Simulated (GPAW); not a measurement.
# The Cu L₃ edge of YCu beside the emission into the same level

YCu (space group Pm3̄m, No. 221), with a = 3.458 Å. The absorbing Cu atom has eight Y at 2.99 Å and six Cu at 3.46 Å as nearest neighbours. The Cu L₃ edge was computed with LDA in GPAW, from dipole transitions into the empty bands. The core level stays filled, so the final states are those of the ground state. Each line is drawn as a Gaussian of 0.9 eV full width that widens to 3.5 eV at 25 eV.

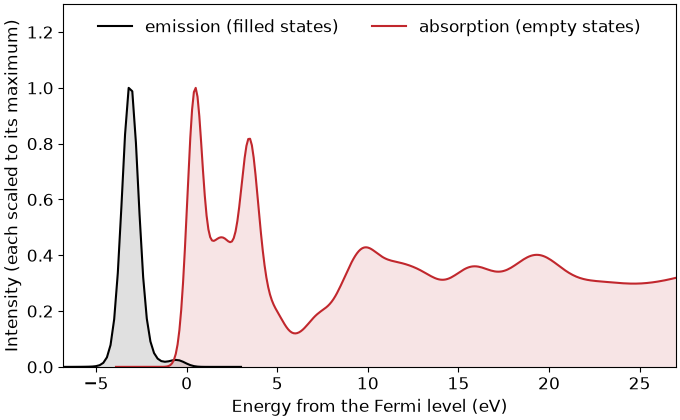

The emission is strongest 3.1 eV below the Fermi level, the absorption 0.5 eV above it. There is no gap on the mesh used, so the filled and empty parts meet. Both parts show the d and s character at the Cu atom: emission that of the filled bands, absorption that of the empty ones. Such bands belong to the neighbours as well. Only the L₃ part is shown: the L₂ edge isn't added. The missing core hole would change the absorption, in the first few eV most of all. The structure is taken as given: this run doesn't tell whether it is the form that the compound takes at room conditions.

Wall times of the underlying runs (GPAW, LDA, YCu, 2 atoms, cutoff 430 eV), all on 4 MPI ranks of Intel Xeon Platinum 8488C (Sapphire Rapids), shared host:

| run | k-mesh | spectrum's k-mesh | empty bands | wall time |
| --- | --- | --- | --- | --- |
| SCF | 7×7×7 | – | – | 7.1 s |
| core-level spectrum | 10×10×10 | 9×9×9 | 33 | 23 s |
